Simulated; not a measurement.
# Al (Fm-3m): ballistic conductance

Wanted: the ballistic conductance of Al (Fm-3m) along low-index directions, as a figure of merit for narrow wires.

Calculated with an electronic-structure code; plane-wave DFT, r2SCAN, PAW files; ballistic transport by layer matching (Landauer), zero bias.

## (1) The starting structure

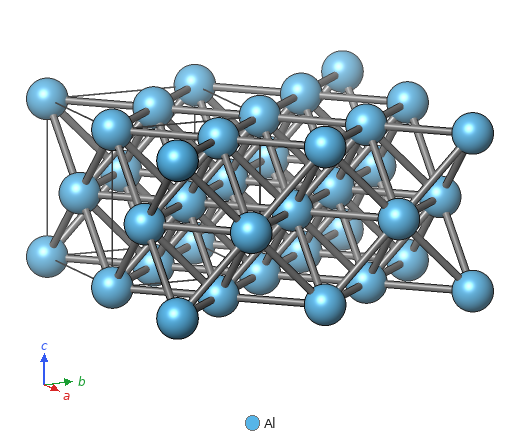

The cell as given, slightly off an axis (aluminium blue). 2×2×1 cells are drawn. This picture shows the conventional cell, with its axes. Some periodic images of atoms are drawn too.

## (2) Ground state

A single point of the primitive cell comes first: the pressure and the density of states show where the cell and the Fermi level stand, and the states by energy give velocity sums over the whole Fermi surface.

File input.yaml:

```yaml
crystal:
  lattice:
    - [0.0, 2.024805, 2.024805]
    - [2.024805, 0.0, 2.024805]
    - [2.024805, 2.024805, 0.0]
  atoms:
    - { symbol: Al, position: [0.0, 0.0, 0.0] }
hamiltonian:
  xc: r2scan
scf:
  occupations: { method: fermi_dirac, width: 0.1 }
kpoints:
  mp_grid: { grid: [17, 17, 17] }
output:
  states_by_energy: { minimum_broadening: 0.025 }
  dos: { projected: false, e_range: [-8, 6], de: 0.05 }
  forces: true
  stress: true
```

Started as:

```
$ dft run input.yaml --threads 2 --pin off --max-ram 4096MiB --backend cpu --events-out ev --progress --plain --runs-dir out
```

Numbers of over 12 decimals in the logs are rounded to 6 here.

The program printed:

```text
Engine: dft, x86_64-unknown-linux-gnu
Pseudopotentials: kind: paw
Pseudopotential: Al, paw, valence charge 3, recommended cutoff 500 eV (meta_gga), Al.paw
Functional definition: r2SCAN
  parameter k0 = 0.174
  parameter k1 = 0.065
  parameter a1 = 4.9479
  exchange = r2scan_x(k0 = k0, k1 = k1, a1 = a1)
  correlation = r2scan_c
Crystal: 1 atoms, lattice volume = 16.603 Å³
Basis set: ecut = 500 eV, 411 PW (Γ), exchange–correlation on 96×96×96 points (64 copies of the dense FFT grid, shifted against one another)
Bands: 6, of which v1, the nominal top of the filled ones, is band 2 counted from 1 (1 counted from 0)
Symmetry: 48 space group operations
Space group: Fm-3m (ITA 225), of the structure as read, at distance tolerance 2.6e-5 Å
k-points: 165 of 4913
Non-local potential: Al, projectors of the file, l = 0: 2, l = 1: 2, l = 2: 1
PAW form: soft (Blöchl's): semilocal exchange-correlation on the pseudo side does not see the compensation charge
PAW frozen core: Al, regenerated for the run's functional (the file was generated under x = pbe(κ = 0.804, μ = 0.219515), c = pbe(β = 0.066725))
PAW one-centre angular grid: Al, 302 points (default); XC on 160 Gauss nodes
Initial density: superposition of atomic densities (neutral atoms: chi_scale 0, normalization atom), corrected by the library's trained network
Initial wavefunctions: pseudopotential atomic-orbital guess
Functional: x = r2scan, c = r2scan; τ floored in thin density (d = 2e-4 eV/Å³)
SCF iter   1: F=—  HF=-540.403536 eV  |F-HF|=—  |Δ(HF+E_count)|=         —  Δρ=3.43e-3  dr2=2.20e-3  dr2_τ=4.16e-3  ethr=1.77e-3  ⟨swp⟩=4.8  Hψ=8549  notcnv=0
preconditioner: auto → none  [metal: Δε(μ)=0.017 eV  Ē_g=14.057 eV  σ=0.100 eV  W_gap=0.04  n_scr=0 (ndim 8)  ℏωp=15.8 eV  f_vac=0.000  D(μ)=0.36/eV (n_scr^D=0)]
SCF iter   2: F=—  HF=-540.411358 eV  |F-HF|=—  |Δ(HF+E_count)|=   7.82e-3  Δρ=2.29e-3  dr2=9.78e-4  dr2_τ=2.61e-6  ethr=7.34e-5  ⟨swp⟩=2.0  Hψ=3252  notcnv=0  defer=46
SCF iter   3: F=—  HF=-540.411300 eV  |F-HF|=—  |Δ(HF+E_count)|=   5.76e-5  Δρ=9.97e-4  dr2=1.75e-4  dr2_τ=5.55e-7  ethr=3.26e-5  ⟨swp⟩=1.0  Hψ=943  notcnv=0  defer=46
SCF iter   4: F=—  HF=-540.411294 eV  |F-HF|=—  |Δ(HF+E_count)|=   5.77e-6  Δρ=3.17e-4  dr2=1.70e-5  dr2_τ=2.42e-8  ethr=5.85e-6  ⟨swp⟩=1.0  Hψ=943  notcnv=0  defer=46
SCF iter   5: F=—  HF=-540.411295 eV  |F-HF|=—  |Δ(HF+E_count)|=   5.82e-7  Δρ=5.71e-5  dr2=5.37e-7  dr2_τ=6.31e-10  ethr=5.66e-7  ⟨swp⟩=1.0  Hψ=943  notcnv=0  defer=46
SCF iter   6: F=-540.411295 eV  HF=-540.411295 eV  |F-HF|=1.27e-9  |Δ(HF+E_count)|=   5.34e-8  Δρ=7.14e-6  dr2=8.60e-9  dr2_τ=1.21e-11  ethr=3.33e-9  ⟨swp⟩=5.1  Hψ=4942  notcnv=0
SCF 1 converged in 6 iterations: F = -540.411295 eV  dr2 = 8.60e-9
  greatest PAW one-centre occupation: 0.435 electrons in one spin orbital (limit 2), on the Al atom at site 0 (counted from 0), in its partial waves of l = 0
NSCF: frozen V_eff on 8 k-points
SCF converged after 6 iterations
Free energy (F): -540.411295 eV
Harris-Foulkes:  -540.411295 eV  (|F-HF|=1.27e-9)
Internal energy: -540.399693 eV  (E = F + TS)
E sigma→0 (E₀):  -540.405494 eV
Entropy (-TS):   -0.011602 eV (-11.602 meV/atom)
Fermi energy:    7.913144 eV
--- Per-component energies (eV) ---
  E_band       = 9.646572
  E_kinetic    = 22.873642
  E_local      = 10.179898  (includes V_loc(G=0)·N_el)
  E_nonlocal   = 9.516664
  E_hartree    = 0.114021
  E_xc         = -36.617431
  E_vxc        = -31.026394  (∫ρ·V_xc dr)
  E_paw        = -473.043326  (= ΣΔE_a)
  E_vpaw       = -3.344985  (= ΣTr[D̂ρ^β])
  E_aug_tail   = -0.000001  (compensation charges beyond the density's cutoff)
  E_vtau       = 1.219713  (kinetic-family band-sum trace: ∫τ·v_τ [+ j·A + Jᵃ·Aᵃ] dr)
  E_ewald      = -73.363052
  E_core_change = -0.060108  (= ΣΔE_core)
  E_smearing   = -0.011602  (= −TS)
  E_closure    = -0.000000  (closes the sum)
  Σ components = -540.411295   (vs F -540.411295, Δ=0.00e0)
--- Forces (eV/Å), atoms counted from 1 ---
  atom   1  Al     0.00000000     0.00000000     0.00000000
  max |Σ_I F_I| component: 1.28e-34 eV/Å
--- Stress (GPa, compression-positive) ---
       -3.468802      -0.000000      -0.000000
       -0.000000      -3.468802       0.000000
       -0.000000      -0.000000      -3.468802
  P = ⅓ Tr σ = -3.4688 GPa (-34.688 kbar)
--- Band table (eV; the first three rows and the last of 165) ---
  k-point 0: bands = ["-3.8839", "21.1594", "21.1594", "21.1594", "23.0619", "23.0619"]
  k-point 1: bands = ["-3.7843", "19.5021", "20.8537", "20.8537", "23.5229", "23.5229"]
  k-point 2: bands = ["-3.4862", "17.0246", "20.3280", "20.3280", "23.5867", "24.4777"]
  k-point 164: bands = ["6.1917", "7.2663", "8.3452", "9.6279", "23.8850", "24.7721"]
```

Elapsed: 22 s, on 2 threads of AMD EPYC 9R45, shared host; peak memory 0.75 GiB; 43 s of CPU time.

The column dr2 measures how far the density is from self-consistency, as an energy; F and HF (Harris–Foulkes) agree once it is small.

This step gave:

```yaml
free_energy: -540.4113 eV
energy_at_zero_smearing: -540.4055 eV
fermi_energy: 7.913 eV
pressure: -3.469 GPa
```

The density of states has structure finer than the step of the table below, so its rows give means over 0.5 eV, whole bins alone (the curve runs from -8 to 6 eV). Peaks (eV: height): -5.15: 0.333, -3.15: 0.387, -1.70: 0.364, -0.65: 0.432.

Cut short of the highest computed levels, where the bands run out. Density of states against energy, zero at the Fermi level; means over each step:

```
energy (eV)  density of states (states/eV a cell)
       -7.5                                 0.227
       -7.0                                 0.241
       -6.5                                 0.255
       -6.0                                 0.269
       -5.5                                 0.294
       -5.0                                 0.315
       -4.5                                 0.290
       -4.0                                 0.306
       -3.5                                 0.343
       -3.0                                 0.365
       -2.5                                 0.348
       -2.0                                 0.306
       -1.5                                 0.332
       -1.0                                 0.403
       -0.5                                 0.369
        0.0                                 0.328
        0.5                                 0.406
        1.0                                 0.413
        1.5                                 0.394
        2.0                                 0.401
        2.5                                 0.429
        3.0                                 0.433
        3.5                                 0.444
        4.0                                 0.455
        4.5                                 0.469
        5.0                                 0.484
        5.5                                 0.522
```

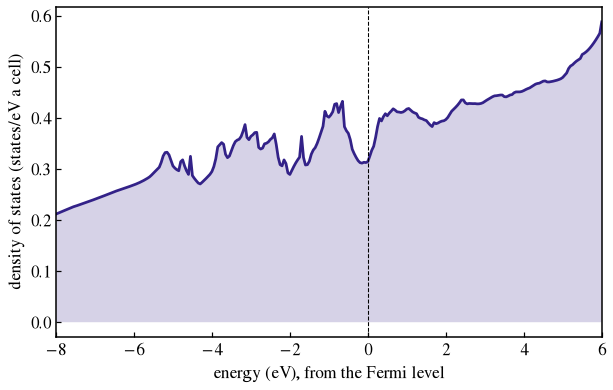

Density of states, plotted against energy.

The pressure of -3.5 GPa shows that this functional would shrink the cell, by an amount that the stiffness sets; the lattice is kept as given.

## (3) Current along the normal of (100)

System of this step: Al. The structure is cubic, space group Fm-3m (No. 225). The conventional cell has a = 4.050 Å, b = 4.050 Å, c = 4.050 Å, α = 90.00°, β = 90.00°, γ = 90.00°. Nearest to Al lie 12 Al at 2.86 Å. built on the (1 0 0) plane.

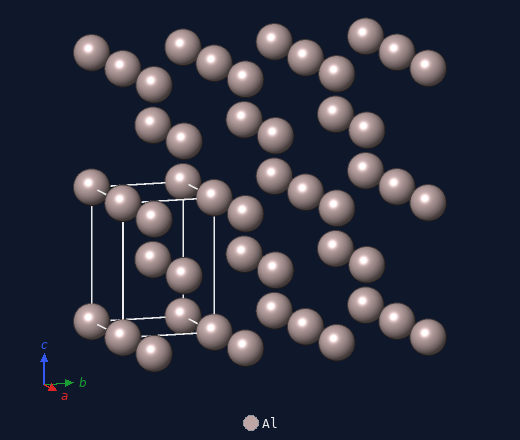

The cell of this step (aluminium light grey). 2×3×2 cells are drawn. Some periodic images of atoms are drawn too.

File input.yaml:

```yaml
crystal:
  lattice:
    - [2.8635066922, 0.0, 0.0]
    - [0.0, 2.8635066922, 0.0]
    - [0.0, 0.0, 4.04961]
  atoms:
    - { symbol: Al, position: [0.0, 0.0, 0.0] }
    - { symbol: Al, position: [0.5, 0.5, 0.5] }
hamiltonian:
  xc: r2scan
scf:
  occupations: { method: fermi_dirac, width: 0.1 }
kpoints:
  mp_grid: { grid: [14, 14, 10] }
output:
  transmission:
    leads: [[0, 0]]
    kmesh: [28, 28]
    e_range: [-0.27, 0.27]
    de: 0.036
```

The program printed:

```text
[...]
Crystal: 2 atoms, lattice volume = 33.205 Å³
Basis set: ecut = 500 eV, 855 PW (Γ), exchange–correlation on 96×96×120 points (64 copies of the dense FFT grid, shifted against one another)
Bands: 7, of which v1, the nominal top of the filled ones, is band 3 counted from 1 (2 counted from 0)
Symmetry: 32 space group operations
[...]
k-points: 216 of 1960
[...]
SCF iter   1: F=—  HF=-1080.798480 eV  |F-HF|=—  |Δ(HF+E_count)|=         —  Δρ=3.48e-3  dr2=4.63e-3  dr2_τ=8.33e-3  ethr=1.77e-3  ⟨swp⟩=5.1  Hψ=12071  notcnv=0
[...]
SCF iter   6: F=-1080.814183 eV  HF=-1080.814183 eV  |F-HF|=1.98e-9  |Δ(HF+E_count)|=   1.35e-8  Δρ=7.32e-6  dr2=1.72e-8  dr2_τ=4.14e-11  ethr=1.67e-9  ⟨swp⟩=3.2  Hψ=6300  notcnv=0
SCF 1 converged in 6 iterations: F = -1080.814183 eV  dr2 = 1.72e-8
[...]
transmission: 72 of 720 steps passed
transmission: 144 of 720 steps passed
[...]
transmission: 720 of 720 steps passed
SCF converged after 6 iterations
Free energy (F): -1080.814183 eV
[...]
Internal energy: -1080.788577 eV  (E = F + TS)
E sigma→0 (E₀):  -1080.801380 eV
Entropy (-TS):   -0.025606 eV (-12.803 meV/atom)
Fermi energy:    7.925228 eV
[...]
--- Band table (eV; the first three rows and the last of 216) ---
[...]
--- Transmission ---
  basis      : 89 plane waves across, 6 finite elements along
  points     : 120, standing for a mesh of 28 x 28
  filling    : by the input's occupations and mesh, since the crystals that have channels conduct as metals do. If one of these is a semiconductor, that mesh has misplaced its level
  energies   : 16 from -0.270000 to 0.270000 eV about the Fermi level, 0.036000 eV apart; the leads are filled to 0.000000 eV, and channels, transmission and decay are at 0.018000 eV
  crystal 0  : Al2, at the sites [0, 0], period 4.0496 Å: whole cells are its period
    offset         : up to 0.0000 Å between an atom of the period and one for which it stands
    filled         : 0.6 meV under the level at which it is neutral
    channels       : 1.562500e0 a spin
    conductance    : 1.4706e15 S/m² at 300 K; may be off by some 0.0 % by where its bands' edges are placed, 4.9 % from the k-mesh, 0.0 % from the distance to neutral
    slowest decay  : 0.0326 /Å at (0.5000, 0.4643)
```

Wall time 27 s (2 threads); peak memory 0.45 GiB.

This step gave:

| Item | Value |
| --- | --- |
| free energy | -1080.8142 eV |
| energy at zero smearing | -1080.8014 eV |
| Fermi energy | 7.925 eV |
| cell area | 8.200 Å² |
| ballistic conductance of the lead | 1.47e15 S/m² |
| estimated errors of the lead's conductance | 0, 4.9, 0 % (band edges, k-mesh, distance from neutral) |
| lead conductance per cell | 1.556 G₀ |

Per spin. Table of open channels, zone mean, lead by energy, zero at the Fermi level:

```
energy (eV)  open channels, zone mean, lead
     -0.270                            1.44
     -0.234                            1.42
     -0.198                            1.45
     -0.162                            1.47
     -0.126                            1.48
     -0.090                            1.52
     -0.054                            1.50
     -0.018                            1.53
      0.018                            1.56
      0.054                            1.61
      0.090                            1.62
      0.126                            1.66
      0.162                            1.66
      0.198                            1.62
      0.234                            1.64
      0.270                            1.64
```

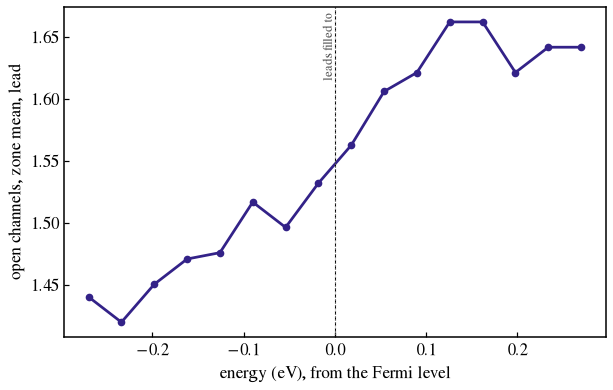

Open channels, zone mean, lead, plotted against energy.

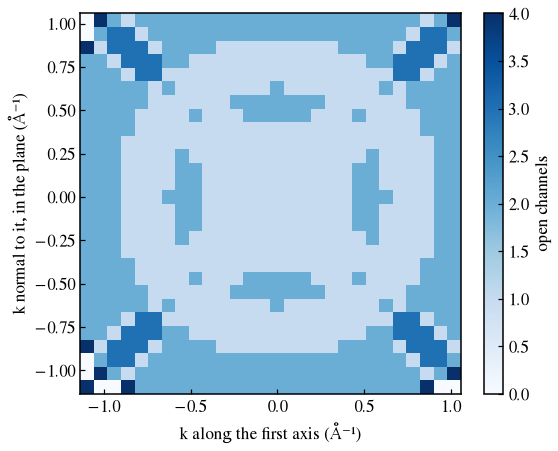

Open channels over k1 and k2. At -0.0180 eV from the Fermi level (the log's summary may quote the solved energy on the other side of it).

K parallel (0, 0); listed up to 1.5 Å⁻¹. Im kz of the slowest decaying states against energy, zero at the Fermi level:

```csv
energy (eV),decay 1 (Å⁻¹),decay 2 (Å⁻¹),decay 3 (Å⁻¹)
-0.270,1.20,1.36,-
-0.234,1.20,1.36,-
-0.198,1.19,1.36,-
-0.162,1.19,1.35,-
-0.126,1.19,1.35,-
-0.090,1.18,1.34,-
-0.054,1.18,1.34,-
-0.018,1.17,1.34,-
0.018,1.17,1.33,-
0.054,1.17,1.33,-
0.090,1.16,1.32,-
0.126,1.16,1.32,-
0.162,1.15,1.31,-
0.198,1.15,1.31,1.50
0.234,1.15,1.31,1.50
0.270,1.14,1.30,1.49
```

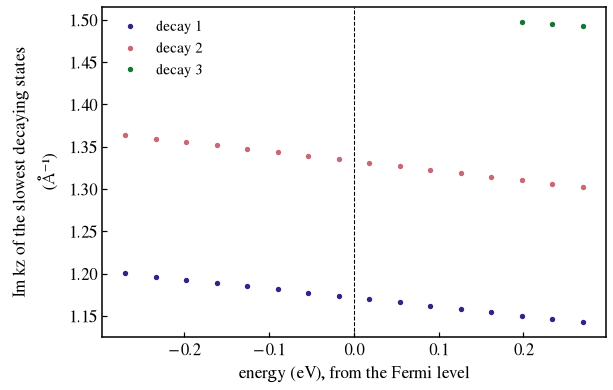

Im kz of the slowest decaying states, plotted against energy.

The program's largest error estimate for it is 4.9 %, from the k-mesh.

By hand: G/A = G0 N/A = 7.748×10⁻⁵ S × 1.556 / 8.200×10⁻²⁰ m² = 1.47×10¹⁵ S/m², with N the thermal mean of the channels per spin.

## (4) Current along the normal of (110)

The cell is set up so that its first two vectors span the (110) plane. A perfect crystal passes every channel, so the count of right-moving states at the Fermi level is the result.

This run holds the same structure in another cell (b 2.864 → 4.050 Å, c 4.050 → 2.864 Å).

File input.yaml:

```yaml
crystal:
  lattice:
    - [2.8635066922, 0.0, 0.0]
    - [0.0, 4.04961, 0.0]
    - [0.0, 0.0, 2.8635066922]
  atoms:
    - { symbol: Al, position: [0.0, 0.0, 0.0] }
    - { symbol: Al, position: [0.5, 0.5, 0.5] }
hamiltonian:
  xc: r2scan
scf:
  occupations: { method: fermi_dirac, width: 0.1 }
kpoints:
  mp_grid: { grid: [14, 10, 14] }
output:
  transmission:
    leads: [[0, 0]]
    kmesh: [28, 20]
    e_range: [-0.27, 0.27]
    de: 0.036
```

The program printed:

```text
[...]
Crystal: 2 atoms, lattice volume = 33.205 Å³
Basis set: ecut = 500 eV, 855 PW (Γ), exchange–correlation on 96×120×96 points (64 copies of the dense FFT grid, shifted against one another)
Bands: 7, of which v1, the nominal top of the filled ones, is band 3 counted from 1 (2 counted from 0)
Symmetry: 32 space group operations
[...]
k-points: 216 of 1960
[...]
SCF iter   1: F=—  HF=-1080.798483 eV  |F-HF|=—  |Δ(HF+E_count)|=         —  Δρ=3.48e-3  dr2=4.63e-3  dr2_τ=8.33e-3  ethr=1.77e-3  ⟨swp⟩=5.1  Hψ=12072  notcnv=0
[...]
SCF iter   6: F=-1080.814183 eV  HF=-1080.814183 eV  |F-HF|=1.97e-9  |Δ(HF+E_count)|=   1.37e-8  Δρ=7.29e-6  dr2=1.71e-8  dr2_τ=4.12e-11  ethr=1.67e-9  ⟨swp⟩=3.2  Hψ=6286  notcnv=0
SCF 1 converged in 6 iterations: F = -1080.814183 eV  dr2 = 1.71e-8
[...]
transmission: 68 of 660 steps passed
transmission: 132 of 660 steps passed
[...]
transmission: 660 of 660 steps passed
SCF converged after 6 iterations
Free energy (F): -1080.814183 eV
[...]
Internal energy: -1080.788577 eV  (E = F + TS)
E sigma→0 (E₀):  -1080.801380 eV
Entropy (-TS):   -0.025606 eV (-12.803 meV/atom)
Fermi energy:    7.925228 eV
[...]
--- Band table (eV; the first three rows and the last of 216) ---
[...]
--- Transmission ---
  basis      : 125 plane waves across, 4 finite elements along
  points     : 165, standing for a mesh of 28 x 20
[...]
crystal 0  : Al2, at the sites [0, 0], period 2.8635 Å: whole cells are its period
[...]
filled         : 3.6 meV under the level at which it is neutral
    channels       : 2.069643e0 a spin
[...]
slowest decay  : 0.0138 /Å at (0.5000, 0.5000)
```

It took 57 s on 2 threads; peak memory 0.43 GiB; 1.8 min of CPU time.

This step gave:

| Item | Value |
| --- | --- |
| cell area | 11.60 Å² |
| ballistic conductance of the lead | 1.37e15 S/m² |
| estimated errors of the lead's conductance | 0, 6.8, 0.2 % (band edges, k-mesh, distance from neutral) |
| lead conductance per cell | 2.047 G₀ |

Per spin. The open channels, zone mean, lead by energy, zero at the Fermi level:

```
energy (eV)  open channels, zone mean, lead
     -0.270                            1.93
     -0.234                            1.93
     -0.198                            1.97
     -0.162                            1.97
     -0.126                            2.01
     -0.090                            2.02
     -0.054                            2.00
     -0.018                            2.02
      0.018                            2.07
      0.054                            2.12
      0.090                            2.11
      0.126                            2.10
      0.162                            2.19
      0.198                            2.21
      0.234                            2.22
      0.270                            2.19
```

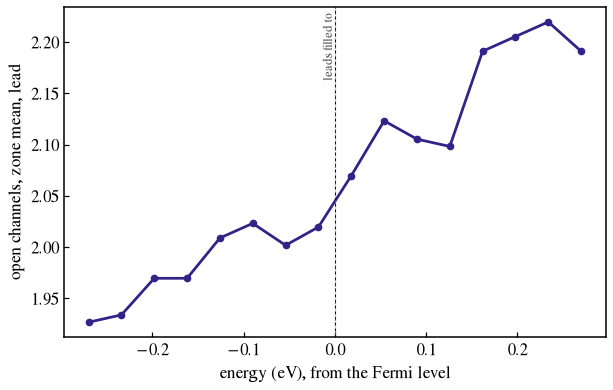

Open channels, zone mean, lead, plotted against energy.

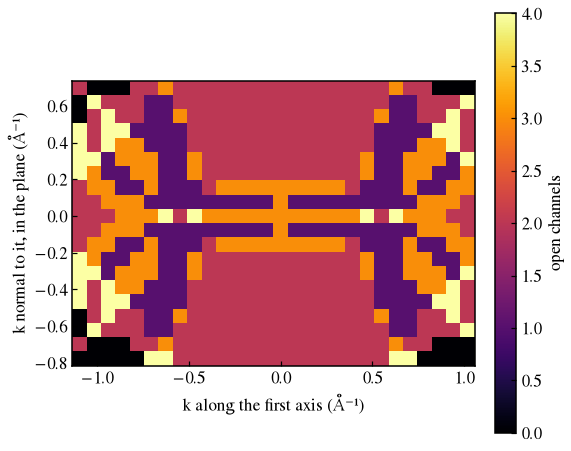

Open channels over k1 and k2. At -0.0180 eV from the Fermi level (the log's summary may quote the solved energy on the other side of it).

K parallel (0, 0); listed up to 1.5 Å⁻¹. Im kz of the slowest decaying states against energy, zero at the Fermi level:

```
energy (eV)  decay 1 (Å⁻¹)  decay 2 (Å⁻¹)
     -0.270           1.36           1.38
     -0.234           1.35           1.38
     -0.198           1.35           1.37
     -0.162           1.35           1.37
     -0.126           1.34           1.37
     -0.090           1.34           1.36
     -0.054           1.33           1.36
     -0.018           1.33           1.36
      0.018           1.33           1.36
      0.054           1.32           1.35
      0.090           1.32           1.35
      0.126           1.31           1.35
      0.162           1.31           1.34
      0.198           1.30           1.34
      0.234           1.30           1.34
      0.270           1.30           1.33
```

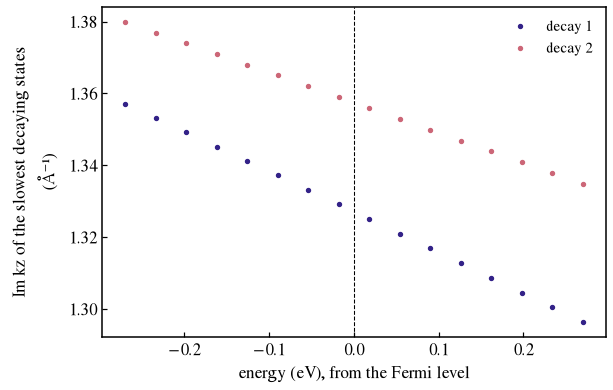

Im kz of the slowest decaying states against energy.

The ballistic conductance of the lead is 1.4e15 S/m², 7.0 % under the 1.5e15 S/m² of the last finished run, no more than the error estimates, leads' steps apart, of 4.9 and 6.8 % together.

(Part 1 of 2 ends here.)

[Logs are printed without paths, hosts, clocks, repeated set-up lines and the standing remarks that a program may print on its own settings, such as how far it seeks lower states.]

[Hosts, paths, dates, database ids (printed as entryN), source tags and the programs' standing remarks are cut or masked in the printed files.]
